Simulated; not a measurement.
## V_Zn-H in ZnS (F-43m), charge −1

Wanted: the geometry of V_Zn-H at charge −1 in ZnS (F-43m), and the states that it brings. We take a cell of 54 host atoms with 1 Zn taken out and 1 H put in.

Calculated with an electronic-structure code; plane-wave PAW DFT, r2SCAN; relaxation and single points of a defect supercell at fixed charge in a uniform background.

## 1. The structure

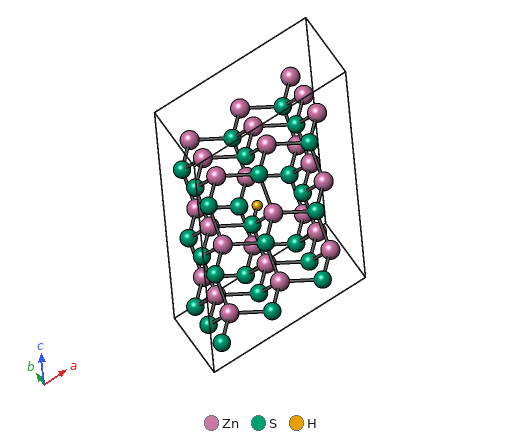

The starting structure, seen slightly off an axis (zinc pink, sulfur teal, hydrogen orange).

The cell holds 54 atoms: 26 Zn, 27 S and 1 H. Its edges and angles: a = 11.435 Å, b = 11.435 Å, c = 11.435 Å, α = 60.0°, β = 60.0°, γ = 60.0°. It derives from ZnS (space group F-43m). Nearest the centre at fractional (0.667, 0.333, 0.667): H54 at 0.83 Å, S22 at 2.33 Å, S40 at 2.33 Å, S24 at 2.33 Å, S28 at 2.33 Å, Zn43 at 3.81 Å, Zn35 at 3.81 Å, Zn11 at 3.81 Å. The cell carries charge −1.

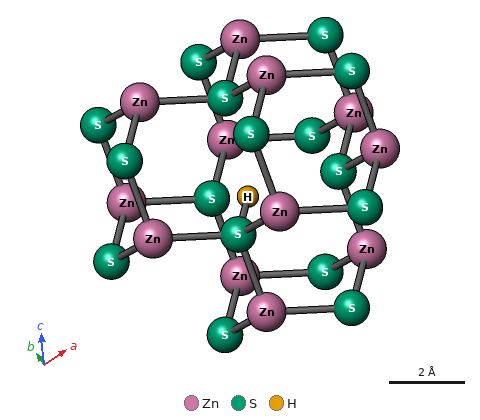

The atoms within 5 Å of the centre.

Structure file:

```xyz
54
Lattice="0.0000 8.0855 8.0855 8.0855 0.0000 8.0855 8.0855 8.0855 0.0000" Properties=species:S:1:pos:R:3 pbc="T T T"
Zn    0.0000    0.0000    0.0000
S     4.0427    4.0427    4.0427
Zn    2.6952    2.6952    0.0000
S     6.7379    6.7379    4.0427
Zn    5.3903    5.3903    0.0000
S     9.4331    9.4331    4.0427
Zn    2.6952    0.0000    2.6952
S     6.7379    4.0427    6.7379
Zn    5.3903    2.6952    2.6952
S     9.4331    6.7379    6.7379
Zn    8.0855    5.3903    2.6952
S    12.1282    9.4331    6.7379
Zn    5.3903    0.0000    5.3903
S     9.4331    4.0427    9.4331
Zn    8.0855    2.6952    5.3903
S    12.1282    6.7379    9.4331
Zn   10.7806    5.3903    5.3903
S    14.8234    9.4331    9.4331
Zn    0.0000    2.6952    2.6952
S     4.0427    6.7379    6.7379
Zn    2.6952    5.3903    2.6952
S     6.7379    9.4331    6.7379
Zn    5.3903    8.0855    2.6952
S     9.4331   12.1282    6.7379
Zn    2.6952    2.6952    5.3903
S     6.7379    6.7379    9.4331
Zn    5.3903    5.3903    5.3903
S     9.4331    9.4331    9.4331
Zn    8.0855    8.0855    5.3903
S    12.1282   12.1282    9.4331
Zn    5.3903    2.6952    8.0855
S     9.4331    6.7379   12.1282
Zn    8.0855    5.3903    8.0855
S    12.1282    9.4331   12.1282
Zn   10.7806    8.0855    8.0855
S    14.8234   12.1282   12.1282
Zn    0.0000    5.3903    5.3903
S     4.0427    9.4331    9.4331
Zn    2.6952    8.0855    5.3903
S     6.7379   12.1282    9.4331
Zn    5.3903   10.7806    5.3903
S     9.4331   14.8234    9.4331
Zn    2.6952    5.3903    8.0855
S     6.7379    9.4331   12.1282
Zn    5.3903    8.0855    8.0855
S     9.4331   12.1282   12.1282
S    12.1282   14.8234   12.1282
Zn    5.3903    5.3903   10.7806
S     9.4331    9.4331   14.8234
Zn    8.0855    8.0855   10.7806
S    12.1282   12.1282   14.8234
Zn   10.7806   10.7806   10.7806
S    14.8234   14.8234   14.8234
H     7.6044   10.2996    7.6044
```

Screening for the image-charge correction: ε∞ = 6.09, ε0 = 9.21, computed on the host (DFPT, PBEsol, on the r2SCAN cell), and a cell off the functional's own equilibrium shifts the ionic part.

The cell's shortest repeat is 11.4 Å.

## 2. Geometry, r2SCAN

Random displacements of about 0.05 Å break the site symmetry at the start, so that the relaxation can reach a distorted minimum if there is one. Forces are taken at one point at (¼, ¼, ¼). The cell holds 1 electron more than the neutral one, with a uniform background that keeps it neutral on the whole.

qm1.relax/input.yaml

```yaml
crystal:
  lattice:
    - [0.0, 2.69516123, 2.69516123]
    - [2.69516123, 0.0, 2.69516123]
    - [2.69516123, 2.69516123, 0.0]
  atoms:
    - { symbol: Zn, position: [0.0, 0.0, 0.0] }
    - { symbol: S, position: [0.75, 0.75, 0.75] }
  supercell: [3, 3, 3]
  defects:
    - { vacancy: 46 }
    - { interstitial: { symbol: H, position: [0.636917, 0.303584, 0.636917] } }
total_charge: -1
basis:
  ecutwfc: 500
  xc_grid: 2
hamiltonian:
  xc: r2scan
  pseudopotentials: { kind: paw, paw: { folder: soft_1 } }
kpoints:
  mp_grid: { grid: [1, 1, 1], shift: [0.25, 0.25, 0.25] }
scf:
  occupations: { method: fixed }
  max_iter: 100
output:
  forces: true
  charged_corrections:
    epsilon: 6.09
    static_epsilon: 9.21
    defect_position: [0.666667, 0.333333, 0.666667]
relax:
  f_tol: 0.02
  max_steps: 80
  random_displacement: { amplitude: 0.05, seed: 8975 }
checkpoint:
  write: "../qm1.relax.run"
  compress: false
  write_wavefunctions: true
  write_every: 100000
```

The run is started by

```bash
dft run input.yaml --threads 4 --pin off --max-ram 15073MiB --backend cpu --events-out ev --progress --plain --runs-dir out
```

Numbers of over 12 decimals in the logs are rounded to 6 here.

What it wrote:

```text
[... repeated set-up lines and file paths are left out, and long positions are rounded to six places ...]
Engine: dft, aarch64-unknown-linux-gnu
Pseudopotentials: kind: paw
Pseudopotential: Zn, paw, valence charge 12, recommended cutoff 500 eV (meta_gga), soft_1/Zn.paw
Pseudopotential: S, paw, valence charge 6, recommended cutoff 500 eV (meta_gga), soft_1/S.paw
Pseudopotential: H, paw, valence charge 1, recommended cutoff 500 eV (meta_gga), soft_1/H.paw
Functional definition: r2SCAN
  parameter k0 = 0.174
  parameter k1 = 0.065
  parameter a1 = 4.9479
  exchange = r2scan_x(k0 = k0, k1 = k1, a1 = a1)
  correlation = r2scan_c
Crystal: 54 atoms, lattice volume = 1057.178 Å³
Basis set: ecut = 500 eV, 26813 PW (Γ), exchange–correlation on 180×180×180 points (8 copies of the dense FFT grid, shifted against one another)
Bands: 292, of which v1, the nominal top of the filled ones, is band 238 counted from 1 (237 counted from 0)
Symmetry: 1 space group operations
k-points: 1
Non-local potential: Zn, projectors of the file, l = 0: 2, l = 1: 2, l = 2: 3, l = 3: 1
Non-local potential: S, projectors of the file, l = 0: 2, l = 1: 2, l = 2: 1
Non-local potential: H, projectors of the file, l = 0: 2, l = 1: 1
PAW form: soft (Blöchl's): semilocal exchange-correlation on the pseudo side does not see the compensation charge
PAW frozen core: Zn, regenerated for the run's functional (the file was generated under x = pbe(κ = 0.804, μ = 0.219515), c = pbe(β = 0.066725))
PAW frozen core: S, regenerated for the run's functional (the file was generated under x = pbe(κ = 0.804, μ = 0.219515), c = pbe(β = 0.066725))
PAW one-centre angular grid: Zn, 590 points (default); XC on 160 Gauss nodes
PAW one-centre angular grid: S, 302 points (default); XC on 160 Gauss nodes
PAW one-centre angular grid: H, 302 points (default); XC on 160 Gauss nodes
Initial density: superposition of atomic densities (chi_scale 0.1, normalization cell, long waves kept (reshape's long-wave potential 0.17 eV rms))
Initial wavefunctions: pseudopotential atomic-orbital guess
Functional: x = r2scan, c = r2scan; τ floored in thin density (d = 2e-4 eV/Å³)
iter 1 solved again at ethr=2.98e-3 eV; its pass at ethr=3.10e-3 eV (dr2=1.42e1 eV) is discarded
SCF iter   1: F=—  HF=-110981.714130 eV  |F-HF|=—  |Δ(HF+E_count)|=         —  Δρ=4.65e-2  dr2=1.43e1  dr2_τ=4.64e-1  ethr=2.98e-3  ⟨swp⟩=1.0  Hψ=1392  notcnv=0  defer=45
preconditioner: auto → Resta (q_TF=auto, 2.389 Å⁻¹)  ε∞=5.5  [insulator: Δε(μ)=3.008 eV  Ē_g=11.800 eV  n_scr=258 (ndim 8)  ℏωp=24.9 eV  f_vac=0.001  ε∞_Penn≈5.5]
SCF iter   2: F=—  HF=-110980.930920 eV  |F-HF|=—  |Δ(HF+E_count)|=   7.83e-1  Δρ=1.89e-2  dr2=3.35e0  dr2_τ=3.76e-2  ethr=2.98e-3  ⟨swp⟩=2.0  Hψ=464  notcnv=0  defer=52
SCF iter   3: F=—  HF=-110981.208480 eV  |F-HF|=—  |Δ(HF+E_count)|=   2.78e-1  Δρ=1.28e-2  dr2=1.10e0  dr2_τ=1.40e-2  ethr=7.03e-4  ⟨swp⟩=3.0  Hψ=539  notcnv=0  defer=52
SCF iter   4: F=—  HF=-110981.033909 eV  |F-HF|=—  |Δ(HF+E_count)|=   1.75e-1  Δρ=3.10e-3  dr2=7.42e-2  dr2_τ=1.13e-3  ethr=2.31e-4  ⟨swp⟩=3.0  Hψ=461  notcnv=0  defer=52
SCF iter   5: F=—  HF=-110981.051866 eV  |F-HF|=—  |Δ(HF+E_count)|=   1.80e-2  Δρ=4.74e-4  dr2=2.87e-3  dr2_τ=3.41e-4  ethr=1.56e-5  ⟨swp⟩=2.0  Hψ=558  notcnv=0  defer=52
SCF iter   6: F=—  HF=-110981.053722 eV  |F-HF|=—  |Δ(HF+E_count)|=   1.86e-3  Δρ=3.10e-4  dr2=7.06e-4  dr2_τ=8.38e-6  ethr=6.03e-7  ⟨swp⟩=2.0  Hψ=487  notcnv=0  defer=52
SCF iter   7: F=—  HF=-110981.053919 eV  |F-HF|=—  |Δ(HF+E_count)|=   1.96e-4  Δρ=2.52e-4  dr2=3.98e-4  dr2_τ=3.75e-6  ethr=1.48e-7  ⟨swp⟩=2.0  Hψ=458  notcnv=0  defer=52
SCF iter   8: F=—  HF=-110981.053799 eV  |F-HF|=—  |Δ(HF+E_count)|=   1.20e-4  Δρ=6.82e-5  dr2=3.61e-5  dr2_τ=3.93e-7  ethr=8.36e-8  ⟨swp⟩=2.0  Hψ=401  notcnv=0  defer=52
SCF iter   9: F=-110981.053794 eV  HF=-110981.053795 eV  |F-HF|=1.69e-6  |Δ(HF+E_count)|=   3.43e-6  Δρ=2.09e-5  dr2=3.18e-6  dr2_τ=3.75e-8  ethr=2.10e-9  ⟨swp⟩=5.0  Hψ=1221  notcnv=0
SCF 1 converged in 9 iterations: F = -110981.053794 eV  dr2 = 3.18e-6
  greatest PAW one-centre occupation: 0.984 electrons in one spin orbital (limit 2), on the Zn atom at site 51 (counted from 0), in its partial waves of l = 2
relax step   1: F+E_penalty+E_count = -110981.05379368 eV  Δ(F+E_penalty+E_count) = +0.000e0 eV  max|allowed force component| = 1.308e0 eV/Å  Δτ_max = 0.0000 Å  (9 SCF iters, dr2 threshold 1.00e-5 eV, accepted)
[... the SCF cycles and remarks between the steps are left out from here to the last step ...]
relax step   2: F+E_penalty+E_count = -110981.86265834 eV  Δ(F+E_penalty+E_count) = -8.089e-1 eV  max|allowed force component| = 6.848e-1 eV/Å  Δτ_max = 0.1203 Å  (6 SCF iters, dr2 threshold 1.00e-4 eV, accepted)
relax step   3: F+E_penalty+E_count = -110982.12297380 eV  Δ(F+E_penalty+E_count) = -2.603e-1 eV  max|allowed force component| = 5.266e-1 eV/Å  Δτ_max = 0.1893 Å  (6 SCF iters, dr2 threshold 2.93e-5 eV, accepted)
relax step   4: F+E_penalty+E_count = -110982.15880019 eV  Δ(F+E_penalty+E_count) = -3.583e-2 eV  max|allowed force component| = 5.133e-2 eV/Å  Δτ_max = 0.0460 Å  (5 SCF iters, dr2 threshold 7.60e-5 eV, accepted)
relax step   5: F+E_penalty+E_count = -110982.15880718 eV  Δ(F+E_penalty+E_count) = -6.989e-6 eV  max|allowed force component| = 5.144e-2 eV/Å  Δτ_max = 0.0000 Å  (5 SCF iters, accepted)
SCF iter   1: F=—  HF=-110982.152706 eV  |F-HF|=—  |Δ(HF+E_count)|=         —  Δρ=5.18e-4  dr2=1.52e-3  dr2_τ=6.72e-3  ethr=3.85e-6  ⟨swp⟩=6.0  Hψ=750  notcnv=0  defer=52
SCF iter   2: F=—  HF=-110982.158858 eV  |F-HF|=—  |Δ(HF+E_count)|=   6.15e-3  Δρ=2.89e-4  dr2=3.80e-4  dr2_τ=1.39e-5  ethr=3.20e-7  ⟨swp⟩=3.0  Hψ=559  notcnv=0  defer=52
SCF iter   3: F=—  HF=-110982.158967 eV  |F-HF|=—  |Δ(HF+E_count)|=   1.09e-4  Δρ=9.57e-5  dr2=5.83e-5  dr2_τ=1.73e-6  ethr=7.98e-8  ⟨swp⟩=2.0  Hψ=469  notcnv=0  defer=49
SCF iter   4: F=—  HF=-110982.159616 eV  |F-HF|=—  |Δ(HF+E_count)|=   6.49e-4  Δρ=3.76e-5  dr2=9.23e-6  dr2_τ=1.00e-7  ethr=1.22e-8  ⟨swp⟩=2.0  Hψ=485  notcnv=0  defer=45
SCF iter   5: F=—  HF=-110982.159613 eV  |F-HF|=—  |Δ(HF+E_count)|=   3.36e-6  Δρ=1.13e-5  dr2=1.88e-6  dr2_τ=2.78e-8  ethr=1.94e-9  ⟨swp⟩=2.0  Hψ=458  notcnv=0  defer=45
SCF iter   6: F=-110982.159613 eV  HF=-110982.159613 eV  |F-HF|=1.02e-9  |Δ(HF+E_count)|=   2.71e-7  Δρ=2.35e-6  dr2=9.69e-8  dr2_τ=2.25e-9  ethr=2.10e-11  ⟨swp⟩=4.0  Hψ=1425  notcnv=0
SCF 6 converged in 6 iterations: F = -110982.159613 eV  dr2 = 9.69e-8
relax step   6: F+E_penalty+E_count = -110982.15961322 eV  Δ(F+E_penalty+E_count) = -8.060e-4 eV  max|allowed force component| = 1.672e-2 eV/Å  Δτ_max = 0.0108 Å  (6 SCF iters, accepted)
NSCF: frozen V_eff on 1 k-points
the band table was solved once a step of the walk had ended and its energy, with any forces and stress, was formed, with the checks that follow a solve (1299 applications of the Hamiltonian). They found nothing against the state; [...]
iter 1 solved again at ethr=2.03e-11 eV; its pass at ethr=3.10e-3 eV (dr2=9.68e-8 eV) is discarded
SCF iter   1: F=—  HF=-110982.159613 eV  |F-HF|=—  |Δ(HF+E_count)|=         —  Δρ=2.35e-6  dr2=9.68e-8  dr2_τ=2.24e-9  ethr=2.03e-11  ⟨swp⟩=1.0  Hψ=811  notcnv=0
SCF iter   2: F=-110982.159613 eV  HF=-110982.159613 eV  |F-HF|=3.19e-9  |Δ(HF+E_count)|=   1.04e-8  Δρ=1.46e-6  dr2=4.58e-8  dr2_τ=3.82e-10  ethr=2.03e-11  ⟨swp⟩=4.0  Hψ=803  notcnv=0
SCF 7 converged in 2 iterations: F = -110982.159613 eV  dr2 = 4.58e-8
NSCF: frozen V_eff on 1 k-points
the band table was solved once a step of the walk had ended and its energy, with any forces and stress, was formed, with the checks that follow a solve (896 applications of the Hamiltonian). They found nothing against the state; [...]
SCF converged after 2 iterations
Free energy (F): -110982.159613 eV
Harris-Foulkes:  -110982.159613 eV  (|F-HF|=3.19e-9)
Internal energy: -110982.159613 eV  (E = F + TS)
E sigma→0 (E₀):  -110982.159613 eV
Fermi energy:    5.595693 eV
--- Per-component energies (eV) ---
  E_band       = -126.700316
  E_kinetic    = 6685.913772
  E_local      = -60074.774716  (includes V_loc(G=0)·N_el)
  E_nonlocal   = 22422.074434
  E_hartree    = 23024.764653
  E_xc         = -4104.954010
  E_vxc        = -3767.296518  (∫ρ·V_xc dr)
  E_paw        = -66489.525658  (= ΣΔE_a)
  E_vpaw       = -11625.184097  (= ΣTr[D̂ρ^β])
  E_aug_tail   = 0.001757  (compensation charges beyond the density's cutoff)
  E_vtau       = 183.037573  (kinetic-family band-sum trace: ∫τ·v_τ [+ j·A + Jᵃ·Aᵃ] dr)
  E_ewald      = -32437.948104
  E_core_change = -7.711740  (= ΣΔE_core)
  E_smearing   = -0.000000  (= −TS)
  E_closure    = 0.000000  (closes the sum)
  E_deformation_potential = -11.722545  (in the stress; not in F)
  Σ components = -110982.159613   (vs F -110982.159613, Δ=0.00e0)
--- Forces (eV/Å), atoms counted from 1 ---
  atom   1  Zn     0.00122839     0.00535267    -0.00233429
  atom   2  S      0.00717069    -0.00288850    -0.01334030
  [... 8 atoms left out ...]
  atom  11  Zn     0.00082665     0.00577710     0.00464625
  [... 10 atoms left out ...]
  atom  22  S      0.00592857     0.01320137    -0.00006584
  [... 1 atom left out ...]
  atom  24  S      0.00657598    -0.01670292     0.00678872
  atom  25  Zn    -0.00646523     0.00385484     0.00648713
  [... 2 atoms left out ...]
  atom  28  S     -0.00894706    -0.00280012    -0.00175502
  [... 6 atoms left out ...]
  atom  35  Zn     0.00692383     0.00028070    -0.00025711
  [... 4 atoms left out ...]
  atom  40  S      0.00861701     0.00439619    -0.01441744
  [... 2 atoms left out ...]
  atom  43  Zn     0.00071447     0.00388703    -0.00046554
  [... 8 atoms left out ...]
  atom  52  Zn     0.00913205     0.00035126     0.00920374
  [... 1 atom left out ...]
  atom  54  H      0.00305089    -0.00618844    -0.00029892
  max |Σ_I F_I| component: 1.47e-3 eV/Å
--- Charged-cell corrections in eV (Makov–Payne, q = -1.000 e, ε = 9.210) ---
  F (periodic)     = -110982.159613  (uncorrected; the corrections below are reported, never added to it)
  E_corr1          = +0.221642  (monopole, q²α_M/2εL)
  F Makov-Payne    = -110981.937971  (F + E_corr1; no measured alignment; for a localised charge, not one spread in a band: unchecked)
  no potential alignment in this run, which stands beside a crystal: run the host's input off dft write-host-input, and read the two finished runs by dft place-levels (neither reads a slab, a wire or a sheet, whose cell leaves a vacuum)
--- Band table (eV) ---
  k-point 0: bands = ["-8.6225", "-8.1680", "-7.8367", "-7.6741", [... 284 left out ...] "12.5260", "12.7198", "12.7208", "12.7989"]
--- Relaxed structure (6 steps of the walk, 6 accepted, 0 SCFs on fresh bases) ---
  F+E_penalty+E_count = -110982.15961322 eV   max|allowed force component| = 1.672e-2 eV/Å
  atoms:
    - { symbol: Zn, position: [-0.001151, 0.000847, -0.001341] }
    - { symbol: S, position: [0.250626, 0.250790, 0.250030] }
    [... 8 atoms left out ...]
    - { symbol: Zn, position: [-0.005032, 0.329853, 0.663149] }
    [... 10 atoms left out ...]
    - { symbol: S, position: [0.578863, 0.245202, 0.578415] }
    [... 1 atom left out ...]
    - { symbol: S, position: [0.584637, 0.250944, 0.909445] }
    - { symbol: Zn, position: [0.341986, 0.331020, -0.000751] }
    [... 2 atoms left out ...]
    - { symbol: S, position: [0.584701, 0.575981, 0.584380] }
    [... 6 atoms left out ...]
    - { symbol: Zn, position: [0.342228, 0.666025, 0.663980] }
    [... 4 atoms left out ...]
    - { symbol: S, position: [0.909620, 0.251040, 0.584471] }
    [... 2 atoms left out ...]
    - { symbol: Zn, position: [0.663250, 0.330055, -0.005427] }
    [... 8 atoms left out ...]
    - { symbol: Zn, position: [0.663345, 0.661556, 0.662914] }
    [... 1 atom left out ...]
    - { symbol: H, position: [0.627784, 0.293250, 0.626803] }
```

Elapsed: 2.7 min, on 4 threads of Arm Neoverse V2, shared host; peak memory 2.8 GiB; 10 min of CPU time.

Relaxation path:

```csv
step,energy less that of the first step (eV),largest force component (eV/Å)
1,0.0000,1.3082
2,-0.8089,0.6848
3,-1.0692,0.5266
4,-1.1050,0.0513
5,-1.1050,0.0514
6,-1.1058,0.0167
```

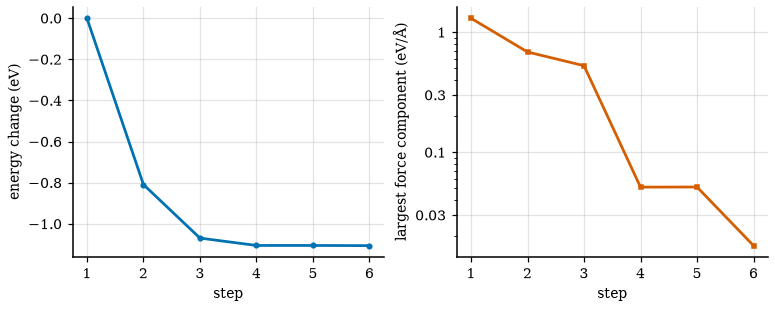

Energy and largest force along the relaxation.

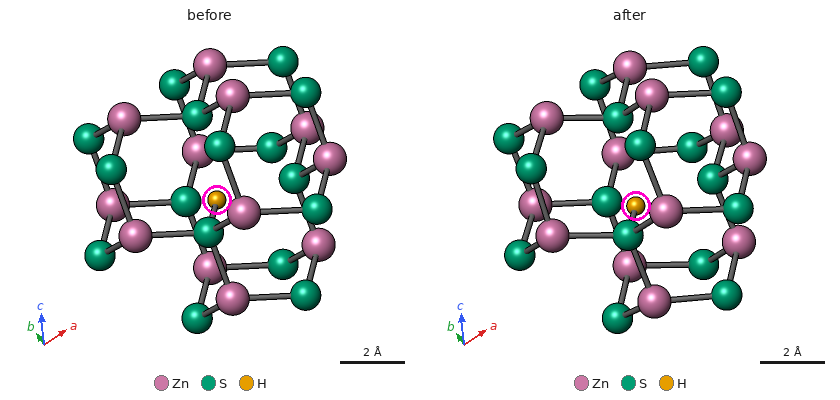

Before and after: the atoms that start within 5 Å of the centre. H54, which moves most, is ringed if it is among them.

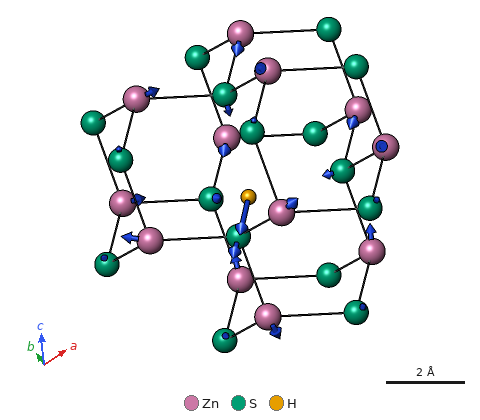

Displacements in the relaxation from the typed sites near the centre, exaggerated, the mean shift taken out; the longest in the cell stands for 0.27 Å.

The atoms that moved most (Å, from the sites as typed, ahead of the random displacement, the mean shift of all atoms taken out):

```csv
atom,dx,dy,dz,length
H54,-0.159,-0.152,-0.153,0.268
S22,-0.072,-0.072,-0.071,0.124
Zn52,-0.066,-0.053,-0.064,0.106
Zn43,-0.064,-0.068,-0.050,0.106
Zn11,-0.050,-0.065,-0.065,0.105
Zn41,-0.044,0.080,-0.045,0.101
Zn29,0.079,-0.045,-0.045,0.101
Zn45,-0.047,-0.044,0.077,0.100
```

The largest force component ends at 0.0167 eV/Å, within the tolerance of 0.02 eV/Å. The energy fell by 1.11 eV, counted from the randomly displaced start.

Neighbours of the ideal centre at the end:

```csv
atom,distance (Å)
H54,1.109
S28,2.266
S24,2.267
S40,2.268
S22,2.467
Zn43,3.712
Zn52,3.713
Zn11,3.714
Zn35,3.758
Zn50,3.758
Zn25,3.758
Zn9,3.759
Zn37,3.760
Zn5,3.761
```

Neighbours of the added atoms: H54: S22 1.36, S40 2.82, S24 2.83 Å.

(Continued in part 2 of 2.)

[Logs are printed without paths, hosts, clocks, repeated set-up lines and the standing remarks that a program may print on its own settings, such as how far it seeks lower states.]

[Hosts, paths, dates, database ids (printed as entryN), source tags and the programs' standing remarks are cut or masked in the printed files.]

[A defect's name tells the site on which it was built; relaxed atoms can leave that site.]

[For some hosts the program warned that the k-mesh of the response run may be too coarse for force constants and the static dielectric constant; such warnings are not shown here.]
